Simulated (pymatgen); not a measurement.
# TiO: powder lines when the lattice is scaled

TiO (space group P6₃/mmc, No. 194), a = 2.852 Å and c = 5.567 Å (computed by DFT). Kinematic patterns for Cu Kα₁ radiation (1.5406 Å), computed for this cell and for copies with all axes scaled by −2.0 % and −1.0 %.

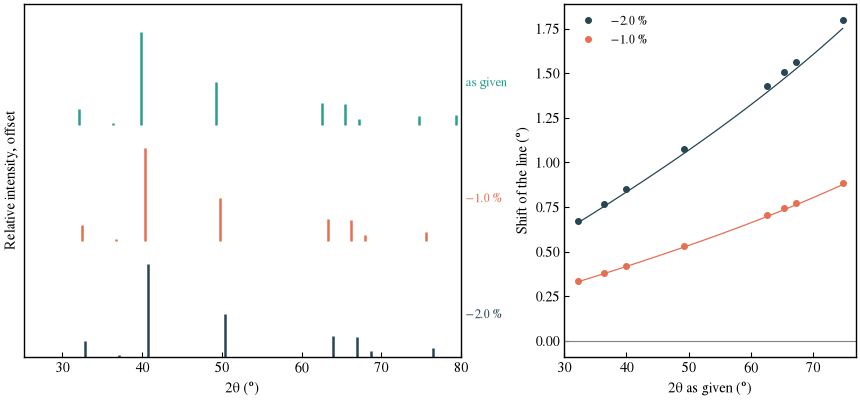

When every axis shrinks by 2.0 %, (002) at 32.13° moves by 0.67° and (112) at 74.74° by 1.80°. Differentiating Bragg's law gives Δ(2θ) = −2 tan θ · Δd/d (the curves on the right), so the same strain shifts lines at high angles most. That's why lattice constants are best taken from them. The structure is taken as given: this run doesn't tell whether it is the form that the compound takes at room conditions.

Run times and hardware (pymatgen, X-ray powder pattern, TiO): 3 runs, 1.3 s each, on 1 thread of Arm Neoverse V2, shared host.
